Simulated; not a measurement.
# How the atoms of BN vibrate

BN (space group P6₃mc, No. 186). Drawn are two of the zone-centre modes. The arrows give direction and relative size of each atom's displacement. Modes computed with PBE by linear response on a 2 × 2 × 2 mesh of wavevectors (a plane-wave cutoff of 420 eV and 16 × 16 × 8 k-points), at the computed lattice constants.

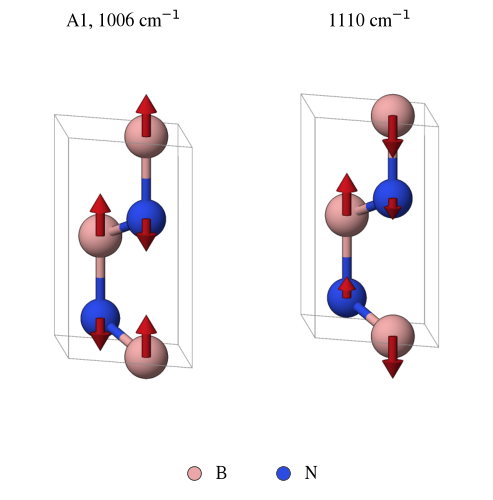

The A1 mode at 1006 cm⁻¹: B has 56 % of the kinetic energy. It absorbs infrared light. The mode at 1110 cm⁻¹: B has 75 % of the kinetic energy. It absorbs no infrared light. The electric field that a polar vibration sets up near the zone centre splits off a longitudinal mode at a higher frequency, which isn't drawn here.

Measured cost: 87 s on 4 threads of Arm Neoverse V1, shared host (DFPT phonons, PBE, BN, 4 atoms, k-mesh 16×16×8, cutoff 420 eV, q-mesh 2×2×2).
